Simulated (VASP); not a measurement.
# Se: electron bands

Se (space group P3₂21, No. 154), with a = 4.355 Å and c = 4.949 Å. The plot shows bands calculated in VASP with the PBE functional and spin–orbit coupling (8 × 8 × 6 k-points). Zero is the top of the valence band.

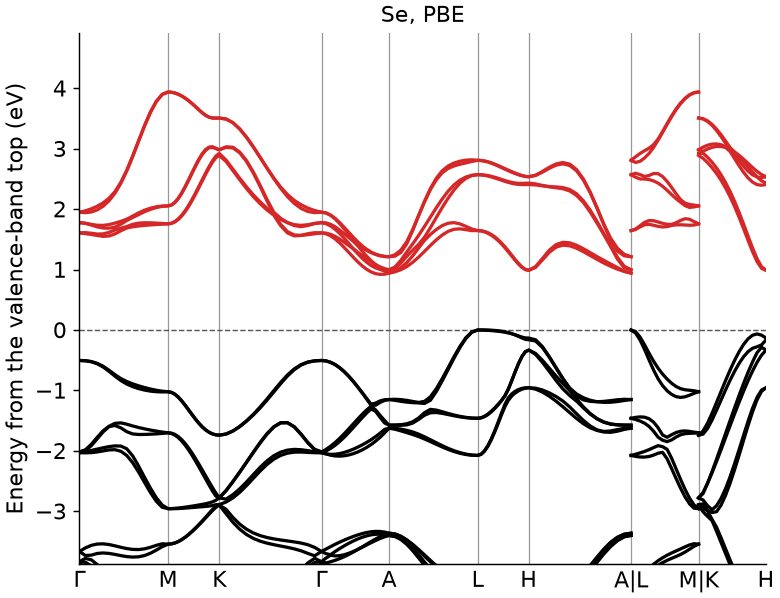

**Where on the path is the highest filled state?** At L.

**Where does the lowest empty state lie?** Between A and Γ (about 13 % of the way from A).

**Is the gap on this path direct, and how large is it?** Indirect, 0.92 eV; the smallest vertical gap is 1.10 eV.

PBE as a rule gives too small a gap, so the measured one is probably larger.

Measured cost: 54 s on 4 MPI ranks of Intel Xeon 6975P-C (Granite Rapids), shared host (VASP, SCF and bands, PBE, spin-orbit, Se, 3 atoms, k-mesh 8×8×6, cutoff 400 eV).
